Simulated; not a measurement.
Geometry relaxation, with input and output: AlRu (part 1 of 2)

AlRu (Pm-3m, 2 atoms in the cell), computed with DFT PBEsol, scalar-relativistic, plane waves, PAW, PAW set soft_1, no spin polarisation.

The structure derives from an entry of the Crystallography Open Database.

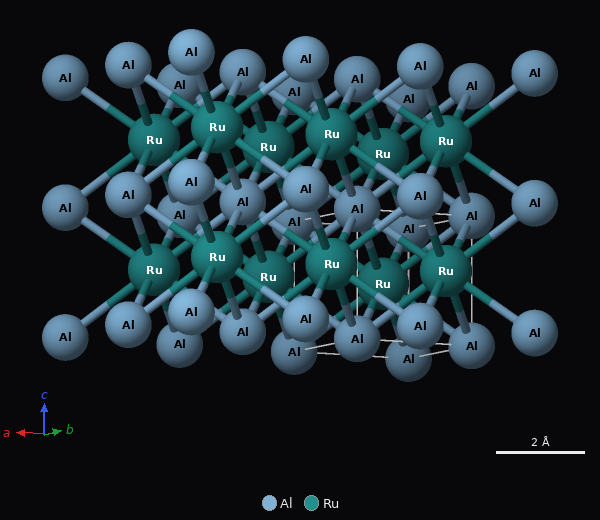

**Figure 1.** The input geometry (ball-and-stick view of the cell of the calculation, repeated 3 × 2 × 2, seen at an oblique angle). An atom can appear more than once, as a periodic image.

## Summary

- outcome: converged
- space group (tolerance 0.01 Å): Pm-3m (221)
- electrons treated: 19
- free energy: −6342.3502 eV
- Fermi energy: 16.178 eV
- gap on the k-point mesh: none (metallic)
- pressure: −0.03 GPa
- final volume: 26.37 Å³
- largest force (length of the vector) at the end: under 0.001 eV/Å
- final cell: a = 2.976 Å, b = 2.976 Å, c = 2.976 Å, α = 90.00°, β = 90.00°, γ = 90.00°
- hardware: 2 threads of Arm Neoverse N1, 98 GiB of memory available, shared host
- wall time: 9.7 s (CPU time 18 s)
- peak memory: 0.33 GiB

## Notes

The program warns: the PAW datasets were made with another functional.

## The input
```yaml
crystal:
  lattice:
    - [2.9916, 0.0, 0.0]
    - [0.0, 2.9916, 0.0]
    - [0.0, 0.0, 2.9916]
  atoms:
    - { symbol: Al, position: [0.0, 0.0, 0.0] }
    - { symbol: Ru, position: [0.5, 0.5, 0.5] }
basis:
  ecutwfc: 420
kpoints:
  mp_grid: { grid: [14, 14, 14] }
hamiltonian:
  xc: pbesol
  pseudopotentials: { kind: paw, paw: { folder: soft_1 } }
scf:
  occupations: { method: gaussian, width: 0.1 }
output:
  forces: true
  stress: true
  eigenvalues: true
  write_density: true
  write_potential: true
  elf: true
  volumetric_format: npy
relax:
  adjacent_minimum: "off"
  f_tol: 0.005
  max_steps: 80
  cell: { stress_tol: 0.05 }
```

Launch command:
```bash
dft run input.yaml --threads 2 --pin off --max-ram 4096MiB --backend cpu --events-out ev --progress --plain --runs-dir out
```

## The program's output
```
Warning: [file] the record states the generating functional pbe (its physics header spells it `PBE`), which answers neither for hamiltonian.xc's functional nor for the pbesol family's — results may be inconsistent (PPs are generated against a specific XC)
Warning: [file] the record states the generating functional pbe (its physics header spells it `PBE`), which answers neither for hamiltonian.xc's functional nor for the pbesol family's — results may be inconsistent (PPs are generated against a specific XC)
Engine: dft, aarch64-unknown-linux-gnu
Pseudopotentials: kind: paw
Pseudopotential: Al, paw, valence charge 3, recommended cutoff 420 eV (normal), [file]
Pseudopotential: Ru, paw, valence charge 16, recommended cutoff 420 eV (normal), [file]
Functional definition: PBEsol
  exchange = pbesol_x
  correlation = pbesol_c
Crystal: 2 atoms, lattice volume = 26.774 Å³
Basis set: ecut = 420 eV, 485 PW (Γ), exchange–correlation on 40×40×40 points (8 copies of the dense FFT grid, shifted against one another)
Bands: 14, of which v1, the nominal top of the filled ones, is band 10 counted from 1 (9 counted from 0)
Symmetry: 48 space group operations
Space group: Pm-3m (ITA 221), of the structure as read, at distance tolerance 3.0e-5 Å
k-points: 120 of 2744
Non-local potential: Al, projectors of the file, l = 0: 2, l = 1: 2, l = 2: 1
Non-local potential: Ru, projectors of the file, l = 0: 3, l = 1: 2, l = 2: 2, l = 3: 1
PAW form: soft (Blöchl's): semilocal exchange-correlation on the pseudo side does not see the compensation charge
PAW frozen core: Al, regenerated for the run's functional, and the local potential with it (the file was generated under x = pbe(κ = 0.804, μ = 0.2195149727645171), c = pbe(β = 0.06672455060314922))
PAW frozen core: Ru, regenerated for the run's functional, and the local potential with it (the file was generated under x = pbe(κ = 0.804, μ = 0.2195149727645171), c = pbe(β = 0.06672455060314922))
PAW one-centre angular grid: Al, 110 points (default); XC on 64 Gauss nodes
PAW one-centre angular grid: Ru, 590 points (default); XC on 64 Gauss nodes
Initial density: superposition of atomic densities (chi_scale 0.1, normalization cell, long waves kept (reshape's long-wave potential 0.00 eV rms))
Initial wavefunctions: pseudopotential atomic-orbital guess
Functional: x = pbesol(κ = 0.804, μ = 0.12345679012345678), c = pbesol(β = 0.046)
SCF iter   1: F=—  HF=-6343.380032 eV  |F-HF|=—  |Δ(HF+E_count)|=         —  Δρ=1.16e-1  dr2=4.36e0  ethr=3.10e-3  ⟨swp⟩=4.8  Hψ=8512  notcnv=0
preconditioner: auto → none  [metal: Δε(μ)=0.017 eV  Ē_g=8.773 eV  σ=0.100 eV  W_gap=0.10  n_scr=6 (ndim 8)  ℏωp=23.8 eV  f_vac=0.000  D(μ)=1.37/eV (n_scr^D=18)  sad-step TF]
SCF iter   2: F=—  HF=-6342.711774 eV  |F-HF|=—  |Δ(HF+E_count)|=   6.68e-1  Δρ=6.89e-2  dr2=1.59e0  ethr=3.10e-3  ⟨swp⟩=2.9  Hψ=3920  notcnv=0  defer=29
SCF iter   3: F=—  HF=-6342.346595 eV  |F-HF|=—  |Δ(HF+E_count)|=   3.65e-1  Δρ=3.98e-3  dr2=4.62e-3  ethr=3.10e-3  ⟨swp⟩=2.2  Hψ=2801  notcnv=0  defer=29
SCF iter   4: F=—  HF=-6342.345865 eV  |F-HF|=—  |Δ(HF+E_count)|=   7.30e-4  Δρ=4.95e-4  dr2=1.30e-5  ethr=2.43e-5  ⟨swp⟩=1.5  Hψ=2747  notcnv=0  defer=18
SCF iter   5: F=—  HF=-6342.345890 eV  |F-HF|=—  |Δ(HF+E_count)|=   2.46e-5  Δρ=1.31e-4  dr2=3.45e-6  ethr=6.84e-8  ⟨swp⟩=2.0  Hψ=2801  notcnv=0  defer=18
SCF iter   6: F=-6342.345889 eV  HF=-6342.345889 eV  |F-HF|=1.24e-8  |Δ(HF+E_count)|=   9.95e-7  Δρ=7.86e-6  dr2=1.50e-8  ethr=5.26e-10  ⟨swp⟩=6.6  Hψ=10275  notcnv=0
SCF 1 converged in 6 iterations: F = -6342.345889 eV  dr2 = 1.50e-8
  greatest PAW one-centre occupation: 1.000 electrons in one spin orbital (limit 2), on the Ru atom at site 1 (counted from 0), in its partial waves of l = 0
relax step   1: F+E_penalty+E_count = -6342.34588909 eV  Δ(F+E_penalty+E_count) = +0.000e0 eV  max|allowed force component| = 4.681e-29 eV/Å  Δτ_max = 0.0000 Å  P = -3.285 GPa  Ω = 26.774 Å³  (6 SCF iters, dr2 threshold 1.00e-7 eV, accepted)
Crystal: 2 atoms, lattice volume = 26.257 Å³
Initial density: handed on by an earlier stage of this run
Initial wavefunctions: those handed on with the density
iter 1 solved again at ethr=1.13e-5 eV; its pass at ethr=3.10e-3 eV (dr2=2.14e-3 eV) is discarded
SCF iter   1: F=—  HF=-6342.350723 eV  |F-HF|=—  |Δ(HF+E_count)|=         —  Δρ=2.34e-3  dr2=1.98e-3  ethr=1.13e-5  ⟨swp⟩=1.0  Hψ=10517  notcnv=0
preconditioner: auto → none  [metal: Δε(μ)=0.024 eV  Ē_g=9.045 eV  σ=0.100 eV  W_gap=0.13  n_scr=6 (ndim 8)  ℏωp=24.0 eV  f_vac=0.000  D(μ)=1.84/eV (n_scr^D=18)]
SCF iter   2: F=—  HF=-6342.350306 eV  |F-HF|=—  |Δ(HF+E_count)|=   4.18e-4  Δρ=8.52e-4  dr2=2.35e-4  ethr=1.04e-5  ⟨swp⟩=1.1  Hψ=1704  notcnv=0
SCF iter   3: F=—  HF=-6342.350241 eV  |F-HF|=—  |Δ(HF+E_count)|=   6.45e-5  Δρ=1.18e-4  dr2=3.78e-6  ethr=1.24e-6  ⟨swp⟩=2.0  Hψ=1995  notcnv=0
SCF iter   4: F=—  HF=-6342.350268 eV  |F-HF|=—  |Δ(HF+E_count)|=   2.66e-5  Δρ=1.75e-5  dr2=1.71e-8  ethr=1.99e-8  ⟨swp⟩=2.3  Hψ=2267  notcnv=0
iter 5 did not close the SCF: its close was put off for the readings that it lacked (scf_convergence_deferred on its scf_iter line)
SCF iter   5: F=-6342.350268 eV  HF=-6342.350268 eV  |F-HF|=3.71e-10  |Δ(HF+E_count)|=   1.23e-8  Δρ=1.18e-6  dr2=4.73e-10  ethr=9.00e-11  ⟨swp⟩=2.1  Hψ=2393  notcnv=0
SCF iter   6: F=-6342.350268 eV  HF=-6342.350268 eV  |F-HF|=1.36e-11  |Δ(HF+E_count)|=  1.13e-10  Δρ=2.38e-7  dr2=1.79e-11  ethr=2.49e-12  ⟨swp⟩=3.9  Hψ=7160  notcnv=0
SCF 2 converged in 6 iterations: F = -6342.350268 eV  dr2 = 1.79e-11
relax step   2: F+E_penalty+E_count = -6342.35026760 eV  Δ(F+E_penalty+E_count) = -4.379e-3 eV  max|allowed force component| = 3.412e-29 eV/Å  Δτ_max = 0.0000 Å  P = +0.894 GPa  Ω = 26.257 Å³  energy of the carried Pulay correction = +4.033e-4 eV  (6 SCF iters, dr2 threshold 2.00e-7 eV, accepted)
Crystal: 2 atoms, lattice volume = 26.366 Å³
iter 1 solved again at ethr=4.48e-7 eV; its pass at ethr=3.10e-3 eV (dr2=8.51e-5 eV) is discarded
SCF iter   1: F=—  HF=-6342.350473 eV  |F-HF|=—  |Δ(HF+E_count)|=         —  Δρ=4.92e-4  dr2=8.84e-5  ethr=4.48e-7  ⟨swp⟩=2.0  Hψ=9381  notcnv=0
preconditioner: auto → none  [metal: Δε(μ)=0.018 eV  Ē_g=9.019 eV  σ=0.100 eV  W_gap=0.10  n_scr=6 (ndim 8)  ℏωp=24.0 eV  f_vac=0.000  D(μ)=1.86/eV (n_scr^D=18)]
SCF iter   2: F=—  HF=-6342.350480 eV  |F-HF|=—  |Δ(HF+E_count)|=   7.18e-6  Δρ=1.80e-4  dr2=1.05e-5  ethr=4.48e-7  ⟨swp⟩=1.2  Hψ=1721  notcnv=0
SCF iter   3: F=—  HF=-6342.350477 eV  |F-HF|=—  |Δ(HF+E_count)|=   3.00e-6  Δρ=2.79e-5  dr2=2.42e-7  ethr=5.52e-8  ⟨swp⟩=1.7  Hψ=1936  notcnv=0
iter 4 did not close the SCF: its close was put off for the readings that it lacked (scf_convergence_deferred on its scf_iter line)
SCF iter   4: F=-6342.350477 eV  HF=-6342.350477 eV  |F-HF|=4.07e-10  |Δ(HF+E_count)|=   4.55e-8  Δρ=4.05e-6  dr2=9.97e-10  ethr=1.27e-9  ⟨swp⟩=2.1  Hψ=2103  notcnv=0
iter 5 did not close the SCF: its close was put off for the readings that it lacked (scf_convergence_deferred on its scf_iter line)
SCF iter   5: F=-6342.350477 eV  HF=-6342.350477 eV  |F-HF|=5.64e-11  |Δ(HF+E_count)|=  5.42e-10  Δρ=4.95e-7  dr2=6.21e-11  ethr=5.25e-12  ⟨swp⟩=2.6  Hψ=2858  notcnv=0
SCF iter   6: F=-6342.350477 eV  HF=-6342.350477 eV  |F-HF|=3.64e-12  |Δ(HF+E_count)|=  1.27e-11  Δρ=6.67e-8  dr2=1.06e-12  ethr=1.00e-12  ⟨swp⟩=4.0  Hψ=6791  notcnv=0
SCF 3 converged in 6 iterations: F = -6342.350477 eV  dr2 = 1.06e-12
relax step   3: F+E_penalty+E_count = -6342.35047695 eV  Δ(F+E_penalty+E_count) = -2.093e-4 eV  max|allowed force component| = 3.172e-30 eV/Å  Δτ_max = 0.0000 Å  P = -0.023 GPa  Ω = 26.366 Å³  energy of the carried Pulay correction = +3.177e-4 eV  (6 SCF iters, dr2 threshold 2.00e-7 eV, accepted)
Initial wavefunctions: pseudopotential atomic-orbital guess (no wavefunctions were taken with the density)
iter 1 solved again at ethr=1.13e-8 eV; its pass at ethr=3.10e-3 eV (dr2=2.15e-6 eV) is discarded
SCF iter   1: F=—  HF=-6342.350145 eV  |F-HF|=—  |Δ(HF+E_count)|=         —  Δρ=2.66e-5  dr2=2.16e-8  ethr=1.13e-8  ⟨swp⟩=3.2  Hψ=13716  notcnv=0
preconditioner: auto → none  [metal: Δε(μ)=0.021 eV  Ē_g=9.017 eV  σ=0.100 eV  W_gap=0.12  n_scr=6 (ndim 8)  ℏωp=24.0 eV  f_vac=0.000  D(μ)=1.86/eV (n_scr^D=18)]
SCF iter   2: F=—  HF=-6342.350170 eV  |F-HF|=—  |Δ(HF+E_count)|=   2.54e-5  Δρ=1.25e-5  dr2=4.26e-9  ethr=1.14e-10  ⟨swp⟩=2.0  Hψ=2716  notcnv=0
SCF iter   3: F=—  HF=-6342.350170 eV  |F-HF|=—  |Δ(HF+E_count)|=   1.23e-8  Δρ=1.92e-6  dr2=1.22e-10  ethr=2.24e-11  ⟨swp⟩=2.7  Hψ=2819  notcnv=0
iter 4 did not close the SCF: its close was put off for the readings that it lacked (scf_convergence_deferred on its scf_iter line)
SCF iter   4: F=-6342.350170 eV  HF=-6342.350170 eV  |F-HF|=1.64e-11  |Δ(HF+E_count)|=  3.04e-10  Δρ=4.10e-7  dr2=6.77e-12  ethr=1.00e-12  ⟨swp⟩=1.6  Hψ=2364  notcnv=0
iter 5 did not close the SCF: its close was put off for the readings that it lacked (scf_convergence_deferred on its scf_iter line)
SCF iter   5: F=-6342.350170 eV  HF=-6342.350170 eV  |F-HF|=1.82e-12  |Δ(HF+E_count)|=  1.64e-11  Δρ=5.71e-8  dr2=5.63e-13  ethr=1.00e-12  ⟨swp⟩=1.0  Hψ=1680  notcnv=0
iter 6 did not close the SCF: its close was put off for the readings that it lacked (scf_convergence_deferred on its scf_iter line)
SCF iter   6: F=-6342.350170 eV  HF=-6342.350170 eV  |F-HF|=1.82e-12  |Δ(HF+E_count)|=    0.00e0  Δρ=4.06e-9  dr2=2.79e-15  ethr=1.00e-12  ⟨swp⟩=1.0  Hψ=1680  notcnv=0
iter 7 did not close the SCF: its close was put off for the readings that it lacked (scf_convergence_deferred on its scf_iter line)
SCF iter   7: F=-6342.350170 eV  HF=-6342.350170 eV  |F-HF|=1.82e-12  |Δ(HF+E_count)|=    0.00e0  Δρ=8.77e-10  dr2=1.79e-16  ethr=1.00e-12  ⟨swp⟩=1.0  Hψ=1680  notcnv=0
SCF iter   8: F=-6342.350170 eV  HF=-6342.350170 eV  |F-HF|=1.82e-12  |Δ(HF+E_count)|=  1.82e-12  Δρ=1.85e-10  dr2=2.57e-18  ethr=1.00e-12  ⟨swp⟩=2.0  Hψ=4305  notcnv=0
SCF 4 converged in 8 iterations: F = -6342.350170 eV  dr2 = 2.57e-18
relax step   4: F+E_penalty+E_count = -6342.35017004 eV  Δ(F+E_penalty+E_count) = +3.069e-4 eV  max|allowed force component| = 8.505e-30 eV/Å  Δτ_max = 0.0000 Å  P = -0.028 GPa  Ω = 26.366 Å³  stress off target by 2.79e-2 GPa  SCF on the basis re-selected at this cell (its energy is not comparable with the rows above)  (8 SCF iters)
```

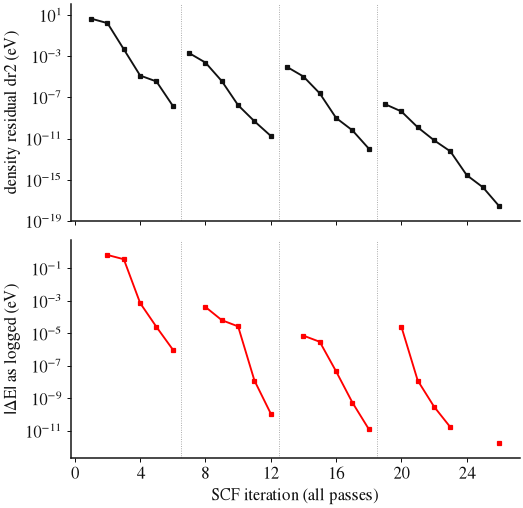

**Figure 2.** Convergence of the self-consistent field: density residual dr2 and size of the energy change against the SCF iteration. The dotted lines part the SCF passes of the relaxation: geometry steps, rejected trials and re-solves on a re-selected basis. The passes take 6, 6, 6 and 8 iterations.
